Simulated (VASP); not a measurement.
**KNi2S2: cell size against the level of theory**

How close do the usual functionals, with and without dispersion, come to the cell of KNi2S2? The levels: PBEsol, LDA, PBE, r2SCAN and PBEsol + D3(BJ). The start is a cell from a database of measured crystal structures.

Program: VASP 6.6.1. Level of theory: PBEsol, spin-polarised from a ferromagnetic start; plane waves and PAW (K_sv, Ni, S), in the first sound run; inputs show where later runs differ. Results are calculated unless marked as measured.

## Step 1: The starting structure

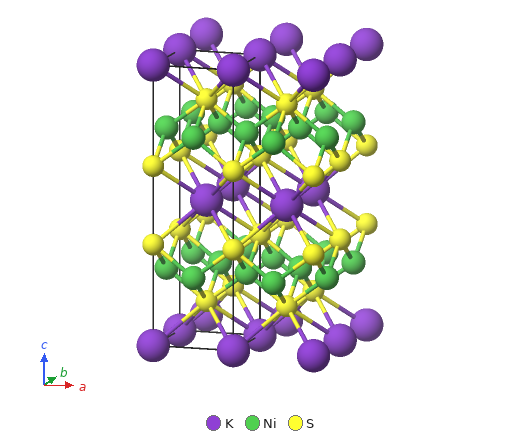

Start, viewed slightly off an axis; potassium purple, nickel green, sulfur yellow. 2×2×1 cells are drawn. This picture shows the conventional cell, with its axes. Some periodic images of atoms are drawn too.

Coordinates:

```cif
data_structure
_symmetry_space_group_name_H-M 'I4/mmm'
_symmetry_Int_Tables_number 139
_cell_length_a 3.7910
_cell_length_b 3.7910
_cell_length_c 12.8290
_cell_angle_alpha 90.000
_cell_angle_beta 90.000
_cell_angle_gamma 90.000
_cell_volume 184.37
loop_
_atom_site_label
_atom_site_type_symbol
_atom_site_symmetry_multiplicity
_atom_site_Wyckoff_symbol
_atom_site_fract_x
_atom_site_fract_y
_atom_site_fract_z
_atom_site_occupancy
K1 K 2 a 0.00000 0.00000 0.00000 1
Ni1 Ni 4 d 0.50000 0.00000 0.75000 1
S1 S 4 e 0.50000 0.50000 0.86000 1
```

## Step 2: Relaxation with PBEsol

The start need not lie at this functional's minimum. ISIF = 3 frees volume, shape and positions, and EDIFFG sets the threshold on forces and stress at which the search stops. PBEsol restores the gradient expansion of exchange and is tuned for the cells of solids.

Input file INCAR:

```
SYSTEM = KNi2S2
PREC = Accurate
ENCUT = 520
EDIFF = 1E-06
NELM = 100
ISMEAR = -1
SIGMA = 0.05
LREAL = .FALSE.
ALGO = Normal
GGA = PS
NBANDS = 31
ISPIN = 2
MAGMOM = 0 1 1 0 0
LASPH = .TRUE.
LMAXMIX = 4
LORBIT = 11
LWAVE = .FALSE.
LCHARG = .FALSE.
KPAR = 2
IBRION = 2
NSW = 60
ISIF = 3
EDIFFG = -0.01
```

Input file POSCAR:

```
KNi2S2
1.0
   -3.7910000000      0.0000000000      0.0000000000
    0.0000000000      3.7910000000      0.0000000000
    1.8955000000     -1.8955000000     -6.4145000000
K Ni S
1 2 2
Direct
    0.0000000000      0.0000000000      0.0000000000
    0.7500000000      0.2500000000      0.5000000000
    0.2500000000      0.7500000000      0.5000000000
    0.6400000000      0.6400000000      0.2800000000
    0.3600000000      0.3600000000      0.7200000000
```

Input file KPOINTS:

```
Automatic mesh
0
Gamma
6 6 6
0 0 0
```

PAW data sets: K_sv, Ni and S (PBE family, release 64).

The run is started by

```sh
> mpirun -np 2 vasp_std
```

The program printed:

```text
[banner, memory and clock lines left out]
running    2 mpi-ranks, on    1 nodes
 distrk:  each k-point on    1 cores,    2 groups
 distr:  one band on    1 cores,    1 groups

 POSCAR found type information on POSCAR K NiS
 POSCAR found :  3 types and       5 ions
|                                                                             |
|               ----> ADVICE to this user running VASP <----                  |
|                                                                             |
|     You enforced a specific xc type in the INCAR file but a different       |
|     [... a line on the potential file left out ...]
|     I HOPE YOU KNOW WHAT YOU ARE DOING!                                     |
|                                                                             |

 LDA part: xc-table for (Slater+PW92), standard interpolation
 POSCAR, INCAR and KPOINTS ok, starting setup
 FFT: planning ... GRIDC
 FFT: planning ... GRID_SOFT
 FFT: planning ... GRID
 WAVECAR not read
 entering main loop
       N       E                     dE             d eps       ncg     rms          rms(c)
DAV:   1     0.314454145330E+03    0.31445E+03   -0.18070E+04  3720   0.140E+03
DAV:   2     0.240053824222E+01   -0.31205E+03   -0.29619E+03  3783   0.334E+02
DAV:   3    -0.267727052117E+02   -0.29173E+02   -0.28418E+02  4544   0.110E+02
DAV:   4    -0.279696187006E+02   -0.11969E+01   -0.11889E+01  5947   0.209E+01
DAV:   5    -0.280078090021E+02   -0.38190E-01   -0.38169E-01  5519   0.300E+00    0.182E+01
DAV:   6    -0.310396528188E+02   -0.30318E+01   -0.41992E+01  4468   0.908E+01    0.293E+01
DAV:   7    -0.250294584993E+02    0.60102E+01   -0.14717E+01  4740   0.674E+01    0.607E+00
DAV:   8    -0.251511652683E+02   -0.12171E+00   -0.21090E+00  5727   0.125E+01    0.366E+00
DAV:   9    -0.250854631548E+02    0.65702E-01   -0.20004E-01  5757   0.623E+00    0.121E+00
DAV:  10    -0.250850676482E+02    0.39551E-03   -0.41683E-02  5789   0.153E+00    0.603E-01
DAV:  11    -0.250863849429E+02   -0.13173E-02   -0.53400E-03  5097   0.528E-01    0.283E-01
DAV:  12    -0.250864417701E+02   -0.56827E-04   -0.50561E-04  5211   0.193E-01    0.127E-01
DAV:  13    -0.250864710509E+02   -0.29281E-04   -0.65654E-05  5093   0.606E-02    0.569E-02
DAV:  14    -0.250864780571E+02   -0.70063E-05   -0.11552E-05  5430   0.268E-02    0.247E-02
DAV:  15    -0.250864795977E+02   -0.15406E-05   -0.12649E-05  5195   0.463E-02    0.838E-03
DAV:  16    -0.250864799313E+02   -0.33356E-06   -0.34232E-06  4489   0.107E-02
   1 F= -.25086480E+02 E0= -.25065649E+02  d E =-.250865E+02  mag=     2.3465
 curvature:   0.00 expect dE= 0.000E+00 dE for cont linesearch  0.000E+00
 trial: gam= 0.00000 g(F)=  0.241E+00 g(S)=  0.515E+00 ort = 0.000E+00 (trialstep = 0.100E+01)
 search vector abs. value=  0.755E+00
 bond charge predicted
       N       E                     dE             d eps       ncg     rms          rms(c)
DAV:   1    -0.333960792106E+02   -0.83096E+01   -0.11236E+02  4350   0.113E+02    0.263E+01
DAV:   2    -0.371175185615E+02   -0.37214E+01   -0.95491E+01  4498   0.141E+02    0.324E+01
DAV:   3    -0.253171300414E+02    0.11800E+02   -0.29737E+01  4568   0.982E+01    0.488E+00
DAV:   4    -0.255762699181E+02   -0.25914E+00   -0.65398E+00  5635   0.175E+01    0.498E+00
DAV:   5    -0.254291559575E+02    0.14711E+00   -0.55307E-01  6030   0.939E+00    0.283E+00
DAV:   6    -0.254240312244E+02    0.51247E-02   -0.63698E-02  5861   0.151E+00    0.160E+00
DAV:   7    -0.254237074103E+02    0.32381E-03   -0.17989E-02  6668   0.920E-01    0.840E-01
DAV:   8    -0.254253966646E+02   -0.16893E-02   -0.44604E-03  6297   0.408E-01    0.399E-01
DAV:   9    -0.254261643501E+02   -0.76769E-03   -0.73282E-04  5491   0.257E-01    0.275E-01
DAV:  10    -0.254266452601E+02   -0.48091E-03   -0.50809E-04  4948   0.246E-01    0.209E-01
DAV:  11    -0.254268648291E+02   -0.21957E-03   -0.16054E-04  5897   0.116E-01    0.168E-01
DAV:  12    -0.254274371208E+02   -0.57229E-03   -0.71155E-04  4880   0.348E-01    0.134E-01
DAV:  13    -0.254277912827E+02   -0.35416E-03   -0.77190E-04  5240   0.312E-01    0.907E-02
DAV:  14    -0.254279654623E+02   -0.17418E-03   -0.40584E-04  5508   0.208E-01    0.758E-02
DAV:  15    -0.254280768530E+02   -0.11139E-03   -0.74458E-04  4880   0.352E-01    0.411E-02
DAV:  16    -0.254280902495E+02   -0.13396E-04   -0.10014E-04  4879   0.591E-02    0.223E-02
DAV:  17    -0.254280938187E+02   -0.35692E-05   -0.18669E-05  5254   0.559E-02    0.124E-02
DAV:  18    -0.254280933946E+02    0.42415E-06   -0.28489E-06  3570   0.148E-02
   2 F= -.25428093E+02 E0= -.25403756E+02  d E =-.341613E+00  mag=     0.0036
[... from here on, the cycles between the ionic steps are left out ...]
   3 F= -.25434444E+02 E0= -.25408878E+02  d E =-.347964E+00  mag=     0.0032
   4 F= -.25434796E+02 E0= -.25409463E+02  d E =-.348316E+00  mag=     0.0027
   5 F= -.25481352E+02 E0= -.25458995E+02  d E =-.465554E-01  mag=     0.0003
   6 F= -.25501613E+02 E0= -.25480945E+02  d E =-.668169E-01  mag=     0.0000
   7 F= -.25502654E+02 E0= -.25480645E+02  d E =-.104113E-02  mag=     0.0000
   8 F= -.25511597E+02 E0= -.25490296E+02  d E =-.998399E-02  mag=     0.0000
   9 F= -.25511593E+02 E0= -.25490313E+02  d E =-.997986E-02  mag=     0.0000
 curvature:  -0.38 expect dE=-0.171E-04 dE for cont linesearch -0.139E-04
 ZBRENT: accuracy reached
 trial: gam=-0.02227 g(F)=  0.106E-04 g(S)=  0.347E-04 ort = 0.122E-02 (trialstep = 0.111E+01)
 search vector abs. value=  0.110E-04
 bond charge predicted
       N       E                     dE             d eps       ncg     rms          rms(c)
DAV:   1    -0.255116241122E+02   -0.31392E-04   -0.71657E-04  4542   0.198E-01    0.370E-02
DAV:   2    -0.255116293060E+02   -0.51938E-05   -0.21108E-04  5220   0.204E-01    0.349E-02
DAV:   3    -0.255116101791E+02    0.19127E-04   -0.65259E-05  4858   0.133E-01    0.103E-02
DAV:   4    -0.255116092550E+02    0.92416E-06   -0.81694E-06  5174   0.190E-02
  10 F= -.25511609E+02 E0= -.25490334E+02  d E =-.162370E-04  mag=     0.0000
 ZBRENT: can't locate minimum, use default step
 trial-energy change:   -0.000016  1 .order   -0.000018   -0.000020   -0.000017
 step:   4.4267(harm=  6.4614)  dis= 0.00200  next Energy=   -25.511652 (dE=-0.586E-04)
 reached required accuracy - stopping structural energy minimisation
```

Wall time 5.5 min (2 MPI ranks of AMD EPYC 9R45, shared host); peak memory 0.59 GiB.

Lines that name or quote the potential files are left out of all logs, and their timing lines are given in words.

OUTCAR, selected parts (step 2):

```text
ion  position               nearest neighbor table
   1  0.000  0.000  0.000-   4 3.23   4 3.23   4 3.23   5 3.23   5 3.23   5 3.23   4 3.23   5 3.23

  LATTYP: Found a body centered tetragonal cell.
 ALAT       =     3.7910000000
 C/A-ratio  =     3.3840675284

 Subroutine GETGRP returns: Found 16 space group operations
 (whereof 16 operations were pure point group operations)

The static configuration has the point symmetry D_4h.

 Found     30 irreducible k-points:

   k-points           NKPTS =     30   k-points in BZ     NKDIM =     30   number of bands    NBANDS=     31

   dimension x,y,z NGX =    28 NGY =   28 NGZ =   54
   dimension x,y,z NGXF=    56 NGYF=   56 NGZF=  108

   ENCUT  =  520.0 eV  38.22 Ry    6.18 a.u.   7.05  7.05 12.93*2*pi/ulx,y,z

   NELECT =      41.0000    total number of electrons

 k-points in reciprocal lattice and weights: Automatic mesh
   0.00000000  0.00000000  0.00000000       0.005
   0.16666667  0.00000000  0.00000000       0.037
   0.33333333  0.00000000  0.00000000       0.037
   0.50000000  0.00000000  0.00000000       0.019
   0.16666667  0.16666667  0.00000000       0.037
   0.33333333  0.16666667  0.00000000       0.074
   0.50000000  0.16666667  0.00000000       0.074
  -0.33333333  0.16666667 -0.00000000       0.074
  -0.16666667  0.16666667  0.00000000       0.019
[...]
0.16666667  0.16666667  0.33333333       0.019
   0.00000000  0.00000000  0.50000000       0.005

 average (electrostatic) potential at core
       1 -31.8160       2 -85.6565       3 -85.6565       4 -86.8328       5 -86.8328

 E-fermi :   5.6524

 spin component 1
 k-point     1 :       0.0000    0.0000    0.0000
  band No.  band energies     occupation
    ...
     15       3.9655      1.00000
     16       4.3162      1.00000
     17       4.5361      1.00000
     18       4.5361      1.00000
     19       5.0323      1.00000
     20       6.4742      0.00000
     21       6.5001      0.00000
     22       6.5001      0.00000
     23       7.7591      0.00000
     24       8.8907      0.00000
    ...

 k-point     2 :       0.1667    0.0000    0.0000
  band No.  band energies     occupation
    ...
     15       3.9528      1.00000
     16       4.1568      1.00000
     17       4.2135      1.00000
     18       4.3323      1.00000
     19       5.2063      0.99987
     20       5.8699      0.01274
     21       6.3121      0.00000
     22       6.4139      0.00000
     23       8.5397      0.00000
     24       9.5369      0.00000
    ...

 k-point     3 :       0.3333    0.0000    0.0000
  band No.  band energies     occupation
    ...
     16       3.8410      1.00000
     17       3.8946      1.00000
     18       3.9232      1.00000
     19       5.5071      0.94809
     20       5.5551      0.87490
     21       5.9647      0.00193
     22       6.2109      0.00001
     23       9.3863      0.00000
     24       9.5707      0.00000
     25       9.9881      0.00000
    ...

 k-point     4 :       0.5000    0.0000    0.0000
  band No.  band energies     occupation
    ...
     15       3.4320      1.00000
     16       3.4348      1.00000
     17       3.7335      1.00000
     18       3.8062      1.00000
     19       5.6103      0.69857
     20       5.6800      0.36534
     21       5.8449      0.02082
     22       6.0077      0.00082
     23       9.0532      0.00000
     24       9.9235      0.00000
    ...

 k-point     5 :       0.1667    0.1667    0.0000
  band No.  band energies     occupation
    ...
     15       3.8696      1.00000
     16       4.0478      1.00000
     17       4.0573      1.00000
     18       4.1212      1.00000
     19       5.1771      0.99993
     20       5.8030      0.04686
     21       5.8717      0.01230
     22       6.1282      0.00007
     23       9.3443      0.00000
     24      10.1224      0.00000
    ...

 k-point     6 :       0.3333    0.1667    0.0000
  band No.  band energies     occupation
    ...
     17       3.8556      1.00000
     18       3.9329      1.00000
     19       5.2022      0.99988
     20       5.3500      0.99764
     21       5.6305      0.60743
     22       5.8580      0.01610
     23       9.7021      0.00000
     24      10.2244      0.00000
     25      10.8083      0.00000
     26      10.9953      0.00000
    ...

  Total        0.0444156      0.0444156      0.0066432      0.0000000      0.0000000      0.0000000
  in kB        0.8276153      0.8276153      0.1237865      0.0000000      0.0000000      0.0000000
  external PRESSURE =       0.5930057 kB  Pullay stress =       0.0000000 kB

  energy-cutoff  :      520.00
  volume of cell :       85.98
      direct lattice vectors                 reciprocal lattice vectors
    -3.742048871 -0.000000000 -0.000000000    -0.267233282  0.000000000 -0.081427615
     0.000000000  3.742048871  0.000000000     0.000000000  0.267233282 -0.081427615
     1.871024435 -1.871024435 -6.140423016     0.000000000  0.000000000 -0.162855230

 POSITION                                       TOTAL-FORCE (eV/Angst)
 -----------------------------------------------------------------------------------
     -0.00000      0.00000      0.00000         0.000000     -0.000000      0.000000
     -1.87102      0.00000     -3.07021         0.000000     -0.000000      0.000000
      0.00000      1.87102     -3.07021         0.000000     -0.000000     -0.000000
     -1.87102      1.87102     -1.86408         0.000000     -0.000000     -0.006402
      0.00000      0.00000     -4.27634        -0.000000      0.000000      0.006402
 -----------------------------------------------------------------------------------
    total drift:                               -0.000000      0.000000     -0.000000

  FREE ENERGIE OF THE ION-ELECTRON SYSTEM (eV)
  ---------------------------------------------------
  free  energy   TOTEN  =       -25.5116092550 eV

  energy  without entropy=      -25.4690583999  energy(sigma->0) =      -25.49033383

 reached required accuracy - stopping structural energy minimisation

 total charge
# of ion       s       p       d       tot
------------------------------------------
    1        1.959   5.567   0.045   7.570
    2        0.439   0.556   8.467   9.462
    3        0.439   0.556   8.467   9.462
    4        1.316   2.345   0.000   3.661
    5        1.316   2.345   0.000   3.661
--------------------------------------------------
tot          5.470  11.368  16.978  33.816

 magnetization (x)
# of ion       s       p       d       tot
------------------------------------------
    1       -0.000   0.000  -0.000  -0.000
    2       -0.000  -0.000   0.000   0.000
    3       -0.000  -0.000   0.000   0.000
    4        0.000   0.000   0.000   0.000
    5        0.000   0.000   0.000   0.000
--------------------------------------------------
tot         -0.000   0.000   0.000   0.000

[... 1 further part left out ...]
```

The moments of the start collapse, so the state is non-magnetic; other starts or orders were not tried. The k-mesh is coarse for a metal. The PAW data sets were made with PBE, which is usual practice but a small mismatch for other functionals. The run keeps the 16 symmetry operations of its start, so it cannot find a distortion of lower symmetry.

The steps of the relaxation:

| step | energy less that of the first step (eV) | largest force (eV/Å) | pressure (GPa) | volume (Å³) |
| --- | --- | --- | --- | --- |
| 1 | 0.0000 | 1.5797 | -7.31 | 92.19 |
| 2 | -0.3416 | 0.3759 | 2.86 | 81.41 |
| 3 | -0.3480 | 0.6484 | 1.01 | 82.68 |
| 4 | -0.3483 | 0.5978 | 1.33 | 82.44 |
| 5 | -0.3949 | 0.2415 | 1.52 | 83.26 |
| 6 | -0.4151 | 0.1848 | 1.89 | 84.30 |
| 7 | -0.4162 | 0.1955 | -1.65 | 87.67 |
| 8 | -0.4251 | 0.0143 | -0.03 | 86.00 |
| 9 | -0.4251 | 0.0105 | 0.06 | 85.97 |
| 10 | -0.4251 | 0.0064 | 0.06 | 85.98 |

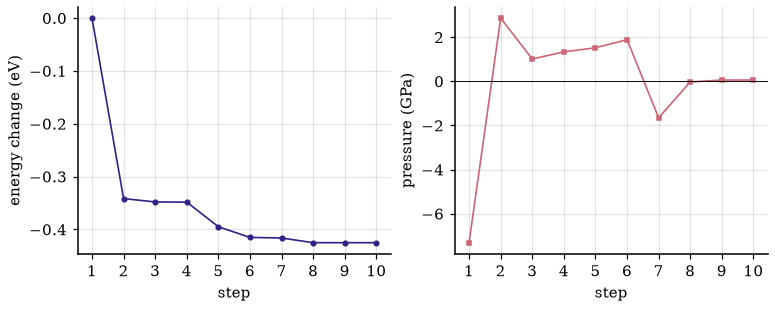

Energy and pressure along the relaxation.

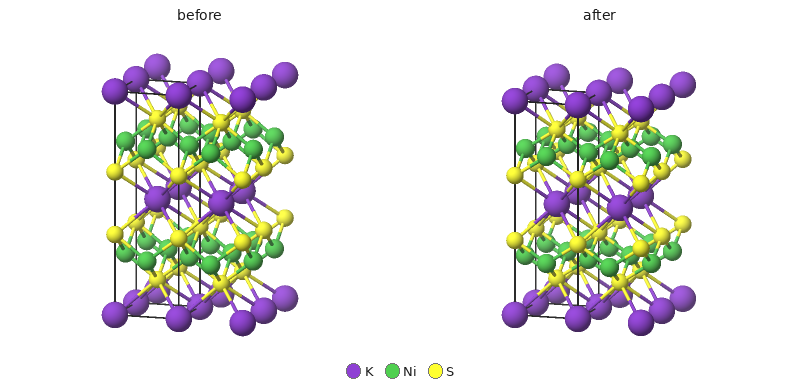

Before and after, at one scale.

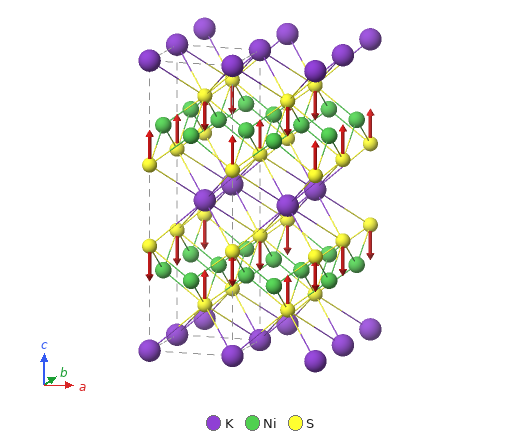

Displacements in the relaxation, exaggerated, measured against the changing cell; the longest in the cell stands for 0.14 Å. 2×2×1 conventional cells are drawn. Some periodic images of atoms are drawn too.

| conventional cell, symmetrised | before | after | change |
| --- | --- | --- | --- |
| a (Å) | 3.791 | 3.742 | -1.3 % |
| b (Å) | 3.791 | 3.742 | -1.3 % |
| c (Å) | 12.829 | 12.281 | -4.3 % |
| volume (Å³/atom) | 18.44 | 17.20 | -6.7 % |

The atoms that moved most (Å, as changes of fractional coordinates times the final cell):

| atom | dx | dy | dz | length |
| --- | --- | --- | --- | --- |
| S4 | 0.000 | 0.000 | -0.145 | 0.145 |
| S5 | 0.000 | 0.000 | 0.145 | 0.145 |

Final coordinates:

```
K Ni S
1.0
    -3.74205    0.00000    0.00000
     0.00000    3.74205    0.00000
     1.87102   -1.87102   -6.14042
K Ni S
1 2 2
Direct
  0.00000 0.00000 0.00000
  0.75000 0.25000 0.50000
  0.25000 0.75000 0.50000
  0.65179 0.65179 0.30358
  0.34821 0.34821 0.69642
```

This step gave:

```
electrons                       : 41
bands                           : 31
irreducible k-points            : 30
symmetry operations             : 16
free energy (TOTEN)             : -25.51 eV
energy at zero smearing         : -25.49 eV
Fermi energy                    : 5.652 eV
pressure                        : 0.05930 GPa
metallic                        : yes
SCF cycles over all ionic steps : 100
```

The spin moment in the PAW sphere vanishes on all atoms.

It ends with a largest force of 0.006 eV/Å and a pressure of 0.06 GPa. The volume lies -6.7 % from that of the database's start, which holds the thermal and zero-point expansion of its experiment. The conventional cell has a = 3.742 and c = 12.281 Å. The moments are lost on the way, which shrinks a magnet's cell; a magnetic solution may have been missed.

(Part 1 of 3 ends here.)

[Lines on the potential files, build, host, timing and source positions are cut from VASP's logs without a mark.]

[Logs are printed without paths, hosts, clocks, repeated set-up lines and the standing remarks that a program may print on its own settings, such as how far it seeks lower states.]

[Hosts, paths, dates, database ids (printed as entryN), source tags and the programs' standing remarks are cut or masked in the printed files.]

[A measured line is paired with the nearest computed mode of its activity, which favours agreement.]

[In band tables of VASP the shares of atoms and orbitals are scaled to a sum of 1 inside the atoms' spheres.]
